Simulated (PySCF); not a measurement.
# C8H8: electronic excitations at several levels of theory, part 2 of 2

PySCF 2.14.0. Atoms count from 0. Earlier steps stand in the parts before.

### Step 6. TDDFT and polarisability: CAM-B3LYP/def2-SVPD

Job settings and geometry (Å):

```
{"job": {"kind": "uv", "xc": "CAM-B3LYP", "basis": "def2-SVPD", "ip": true}, "charge": 0, "multiplicity": 1}
C     -2.653941     0.622109     1.244323
C     -1.920066    -0.316142     0.634343
C     -0.543703    -0.187282     0.139250
C      0.061588    -1.293176    -0.476294
C      1.365097    -1.224289    -0.962232
C      2.092437    -0.042503    -0.841574
C      1.504289     1.067839    -0.231784
C      0.203805     0.997265     0.252423
H     -2.277422     1.629455     1.442297
H     -3.674024     0.409181     1.571255
H     -2.372285    -1.301723     0.473599
H     -0.505655    -2.223185    -0.572634
H      1.814594    -2.099540    -1.437415
H      3.115197     0.016726    -1.221111
H      2.067980     1.998872    -0.133940
H     -0.239267     1.875985     0.726060
```

Level: TDDFT CAM-B3LYP/def2-SVPD, vertical, gas phase, core orbitals frozen in the response.

What it wrote:

```text
coarse grid: 13648 points
cycle   1  E = -309.1568513237  dE =  1.367e+00  |g| = 2.860e-01  |ddm| = 2.416e+01
cycle   2  E = -309.1750237786  dE = -1.817e-02  |g| = 1.867e-01  |ddm| = 4.608e+00
cycle   3  E = -309.1841108195  dE = -9.087e-03  |g| = 3.635e-02  |ddm| = 1.285e+00
cycle   4  E = -309.1843777212  dE = -2.669e-04  |g| = 2.114e-02  |ddm| = 3.152e-01
cycle   5  E = -309.1844968653  dE = -1.191e-04  |g| = 2.511e-03  |ddm| = 1.004e-01
cycle   6  E = -309.1844985891  dE = -1.724e-06  |g| = 1.051e-03  |ddm| = 1.297e-02
final grid: 132640 points
cycle   7  E = -309.2512409800  dE = -3.469e-05  |g| = 3.370e-03  |ddm| = 2.165e-01
cycle   8  E = -309.2512418892  dE = -9.092e-07  |g| = 2.986e-03  |ddm| = 4.924e-02
cycle   9  E = -309.2512442816  dE = -2.392e-06  |g| = 4.142e-04  |ddm| = 2.134e-02
cycle  10  E = -309.2512443170  dE = -3.534e-08  |g| = 2.091e-04  |ddm| = 1.887e-03
cycle  11  E = -309.2512443287  dE = -1.169e-08  |g| = 4.077e-05  |ddm| = 7.974e-04
cycle  12  E = -309.2512443291  dE = -4.433e-10  |g| = 9.501e-06  |ddm| = 2.136e-04
converged SCF energy = -309.2512443291

Static polarisability (au): isotropic 96.691, principal 54.815 96.750 138.509

Singlet excitations
state   eV       nm        f      main configurations
  1   5.0039    247.8   0.15802   H->L 0.46, H->L+1 0.28, H-1->L 0.20
  2   5.1728    239.7   0.22054   H->L 0.48, H-1->L 0.30, H->L+1 0.18
  3   6.3031    196.7   0.28210   H->L+1 0.50, H-1->L 0.43
  4   6.6011    187.8   0.46248   H-1->L+1 0.79, H-2->L 0.09
  5   6.6191    187.3   0.01124   H->L+2 0.91
  6   7.0505    175.9   0.00057   H->L+3 0.72, H->L+4 0.13
  7   7.1572    173.2   0.00002   H->L+4 0.70, H->L+3 0.15
  8   7.2518    171.0   0.00020   H-3->L 0.91
  9   7.2659    170.6   0.01036   H-2->L 0.62, H->L+5 0.34
 10   7.3518    168.6   0.00003   H-1->L+2 0.77, H-1->L+4 0.10

Triplet excitations (Tamm-Dancoff, eV): 3.2043 4.4031 4.5138 4.8690
Vertical ionisation energy (delta-SCF) = 8.4129 eV
Vertical electron affinity (delta-SCF) = -0.5224 eV
```

Run time: 2.8 min. Hardware: 1 thread of Arm Neoverse V1, shared host; peak memory 1.1 GiB.

This run: HOMO -7.76 eV, LUMO -0.11 eV; lowest singlet 5.00 eV.

### Step 7. Ultraviolet spectrum: wB97X-D/def2-SVPD

Settings changed since step 6:

```diff
@@ -1,2 +1,2 @@
-{"job": {"kind": "uv", "xc": "CAM-B3LYP", "basis": "def2-SVPD", "ip": true}, "charge": 0, "multiplicity": 1}
+{"job": {"kind": "uv", "xc": "wB97X-D", "basis": "def2-SVPD", "ip": true}, "charge": 0, "multiplicity": 1}
 C     -2.653941     0.622109     1.244323
```

With the program's defaults for keys left out, this is: TDDFT wB97X-D/def2-SVPD, vertical, gas phase, core orbitals frozen in the response.

What it wrote:

```text
coarse grid: 13648 points
cycle   1  E = -309.2489388506  dE =  1.443e+00  |g| = 2.640e-01  |ddm| = 1.745e+01
cycle   2  E = -309.2687178787  dE = -1.978e-02  |g| = 1.388e-01  |ddm| = 3.064e+00
cycle   3  E = -309.2735746693  dE = -4.857e-03  |g| = 3.712e-02  |ddm| = 8.775e-01
cycle   4  E = -309.2739292635  dE = -3.546e-04  |g| = 1.661e-02  |ddm| = 2.991e-01
cycle   5  E = -309.2740036295  dE = -7.437e-05  |g| = 2.460e-03  |ddm| = 6.819e-02
cycle   6  E = -309.2740060876  dE = -2.458e-06  |g| = 1.045e-03  |ddm| = 2.451e-02
final grid: 132640 points
cycle   7  E = -309.3219181780  dE = -1.063e-04  |g| = 2.666e-03  |ddm| = 6.370e-01
cycle   8  E = -309.3219201834  dE = -2.005e-06  |g| = 1.343e-03  |ddm| = 5.421e-02
cycle   9  E = -309.3219205324  dE = -3.490e-07  |g| = 7.223e-04  |ddm| = 8.649e-03
cycle  10  E = -309.3219206774  dE = -1.450e-07  |g| = 1.579e-04  |ddm| = 3.503e-03
cycle  11  E = -309.3219206843  dE = -6.860e-09  |g| = 5.082e-05  |ddm| = 7.110e-04
cycle  12  E = -309.3219206851  dE = -8.588e-10  |g| = 1.314e-05  |ddm| = 3.382e-04
converged SCF energy = -309.3219206851

Static polarisability (au): isotropic 97.019, principal 55.847 96.759 138.450

Singlet excitations
state   eV       nm        f      main configurations
  1   5.0275    246.6   0.14178   H->L 0.41, H->L+1 0.31, H-1->L 0.23
  2   5.1944    238.7   0.24517   H->L 0.54, H-1->L 0.27, H->L+1 0.15
  3   6.3375    195.6   0.27989   H->L+1 0.50, H-1->L 0.43
  4   6.6196    187.3   0.47234   H-1->L+1 0.79, H-2->L 0.09
  5   6.9403    178.6   0.01440   H->L+2 0.87
  6   7.2139    171.9   0.00008   H-3->L 0.91
  7   7.3423    168.9   0.01684   H-2->L 0.66, H->L+5 0.29
  8   7.4319    166.8   0.00073   H->L+3 0.63, H->L+4 0.14, H-1->L+2 0.09
  9   7.4456    166.5   0.00046   H-4->L 0.90
 10   7.5290    164.7   0.00012   H->L+4 0.61, H->L+3 0.17, H-2->L+2 0.09

Triplet excitations (Tamm-Dancoff, eV): 3.2957 4.4935 4.5733 4.9117
Vertical ionisation energy (delta-SCF) = 8.3981 eV
```

Wall time 2 min (1 thread of Arm Neoverse V1, shared host); peak memory 0.96 GiB.

In short: HOMO -8.32 eV, LUMO 0.53 eV; lowest singlet 5.03 eV.

### Step 8. Ultraviolet spectrum: LC-wPBE/def2-SVPD

Settings changed since step 7:

```diff
@@ -1,2 +1,2 @@
-{"job": {"kind": "uv", "xc": "wB97X-D", "basis": "def2-SVPD", "ip": true}, "charge": 0, "multiplicity": 1}
+{"job": {"kind": "uv", "xc": "LC-wPBE", "basis": "def2-SVPD", "ip": true}, "charge": 0, "multiplicity": 1}
 C     -2.653941     0.622109     1.244323
```

With the program's defaults for keys left out, this is: TDDFT LC-wPBE/def2-SVPD, vertical, gas phase, core orbitals frozen in the response.

What it wrote:

```text
coarse grid: 13648 points
cycle   1  E = -309.1212240243  dE =  1.650e+00  |g| = 2.608e-01  |ddm| = 1.826e+01
cycle   2  E = -309.1471385218  dE = -2.591e-02  |g| = 8.818e-02  |ddm| = 2.695e+00
cycle   3  E = -309.1490448577  dE = -1.906e-03  |g| = 5.185e-02  |ddm| = 5.754e-01
cycle   4  E = -309.1497148236  dE = -6.700e-04  |g| = 1.417e-02  |ddm| = 3.194e-01
cycle   5  E = -309.1497697623  dE = -5.494e-05  |g| = 2.416e-03  |ddm| = 8.244e-02
cycle   6  E = -309.1497732069  dE = -3.445e-06  |g| = 7.861e-04  |ddm| = 2.161e-02
final grid: 132640 points
cycle   7  E = -309.2069579436  dE = -2.702e-05  |g| = 3.422e-03  |ddm| = 2.195e-01
cycle   8  E = -309.2069601191  dE = -2.176e-06  |g| = 2.124e-03  |ddm| = 6.528e-02
cycle   9  E = -309.2069613219  dE = -1.203e-06  |g| = 2.389e-04  |ddm| = 1.211e-02
cycle  10  E = -309.2069613378  dE = -1.594e-08  |g| = 1.630e-04  |ddm| = 3.175e-03
cycle  11  E = -309.2069613456  dE = -7.726e-09  |g| = 3.311e-05  |ddm| = 9.785e-04
cycle  12  E = -309.2069613460  dE = -4.450e-10  |g| = 1.197e-05  |ddm| = 1.865e-04
converged SCF energy = -309.2069613460

Static polarisability (au): isotropic 93.881, principal 53.883 94.496 133.265

Singlet excitations
state   eV       nm        f      main configurations
  1   5.1812    239.3   0.09459   H->L+1 0.34, H->L 0.29, H-1->L 0.28
  2   5.3766    230.6   0.29073   H->L 0.64, H-1->L 0.19, H->L+1 0.11
  3   6.6672    186.0   0.24454   H->L+1 0.42, H-1->L 0.35, H-1->L+1 0.15
  4   6.7885    182.6   0.61845   H-1->L+1 0.67, H-1->L 0.11
  5   7.3870    167.8   0.01456   H->L+2 0.83
  6   7.4397    166.7   0.00000   H-3->L 0.83
  7   7.6649    161.8   0.00070   H-4->L 0.84
  8   7.8486    158.0   0.21550   H-2->L 0.72, H->L+6 0.11, H-1->L+1 0.11
  9   7.8874    157.2   0.00073   H->L+3 0.47, H->L+4 0.19, H-1->L+2 0.14
 10   7.9538    155.9   0.00004   H->L+4 0.51, H->L+3 0.25, H-2->L+2 0.11

Triplet excitations (Tamm-Dancoff, eV): 3.1607 4.3078 4.6288 4.9291
Vertical ionisation energy (delta-SCF) = 8.5512 eV
```

Run time: 3 min. Hardware: 1 thread of Arm Neoverse V1, shared host; peak memory 1 GiB.

This run: HOMO -9.03 eV, LUMO 0.90 eV; lowest singlet 5.18 eV.

### Step 9. Comparing the runs: electronic excitations

Excitations and ground-state properties, with basis size and wall time:

| run | lowest singlet (eV) | brightest (eV) | f | gap (eV) | α (Å³) | μ (D) | functions | time |
| --- | --- | --- | --- | --- | --- | --- | --- | --- |
| B3LYP/def2-SVPD | 4.77 | 6.47 | 0.311 | 5.06 | 14.60 | 0.19 | 224 | 3 min |
| PBE0/def2-SVPD | 4.88 | 6.53 | 0.273 | 5.45 | 14.43 | 0.17 | 224 | 1.8 min |
| BHandHLYP/def2-SVPD | 5.06 | 6.63 | 0.524 | 7.17 | 14.26 | 0.17 | 224 | 2 min |
| CAM-B3LYP/def2-SVPD | 5.00 | 6.60 | 0.462 | 7.66 | 14.33 | 0.17 | 224 | 2.8 min |
| wB97X-D/def2-SVPD | 5.03 | 6.62 | 0.472 | 8.85 | 14.38 | 0.16 | 224 | 2 min |
| LC-wPBE/def2-SVPD | 5.18 | 6.79 | 0.618 | 9.93 | 13.91 | 0.14 | 224 | 3 min |

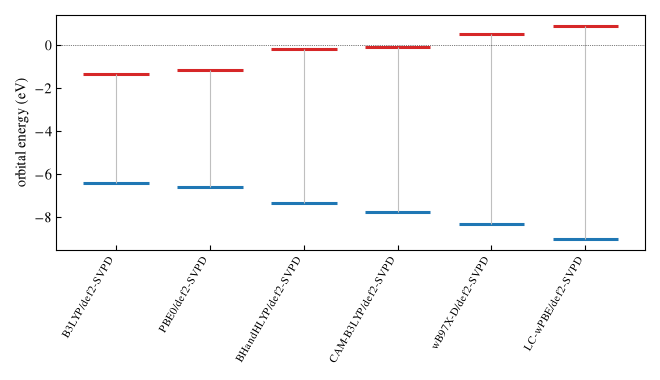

HOMO (blue) and LUMO (red) run by run.

Measured polarisability: 14.41 Å³ (gas; NIST CCCBDB Release 22 (SRD 101), experimental polarizabilities).

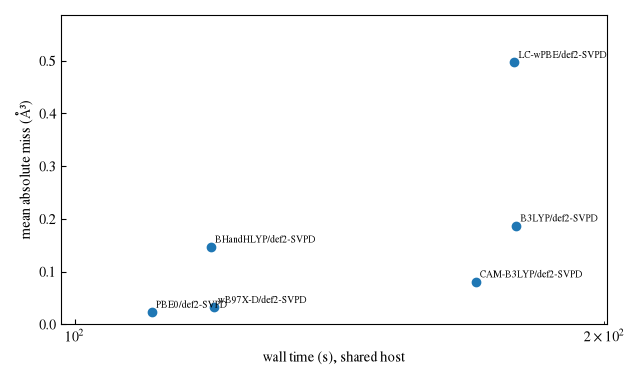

Cost against miss for the measured polarisability.

### Step 10. What came out

The summary covers parts 1 to 2.

| quantity | value |
| --- | --- |
| point group | Cs |
| rotational constants (main isotopes) | 5.18, 1.54, 1.19 GHz |
| lowest singlet (B3LYP/def2-SVPD) | 4.77 eV (260 nm), f = 0.102 |
| brightest single state of those computed | state 6, 6.47 eV, f = 0.311 |
| lowest triplet | 3.16 eV |
| vertical ionisation energy (ΔSCF) | 8.32 eV |
| vertical electron affinity (ΔSCF) | -0.47 eV (unbound: the value hangs on the basis) |
| range of the lowest singlet | 4.77 to 5.18 eV |

**Reading.** Single values in the summary come from the first run of each kind that ended normally (B3LYP/def2-SVPD), which need not be the best level. Relaxing lowered the energy by 0.047 eV in 2 steps; the close pair that moved most is C0–H8, from 1.077 to 1.093 Å. The lowest singlet, at 4.77 eV, is HOMO→LUMO+1 0.36, HOMO→LUMO 0.32 and is bright; of the 10 states computed, the strongest absorption comes from state 6 at 6.47 eV. The lowest triplet lies 1.61 eV below the lowest singlet (triplets in Tamm-Dancoff, singlets in full TDDFT). The orbital energy would give 6.40 eV for ionisation, ΔSCF gives 8.32 eV. The polarisability is 1 % above the measured 14.41 Å³. The lowest singlet runs from 4.77 eV (B3LYP/def2-SVPD) to 5.18 eV (LC-wPBE/def2-SVPD), while the orbital gap spans 5.06 to 9.93 eV: the excitation energy moves far less from run to run than the orbital gap does. The lowest state need not be the same one in every run. For the measured polarisability, PBE0/def2-SVPD misses least (0.02 Å³, 1.8 min) and LC-wPBE/def2-SVPD most (0.50 Å³, 3 min). One molecule ranks no method: errors cancel, and vibration and temperature are missing from all runs.
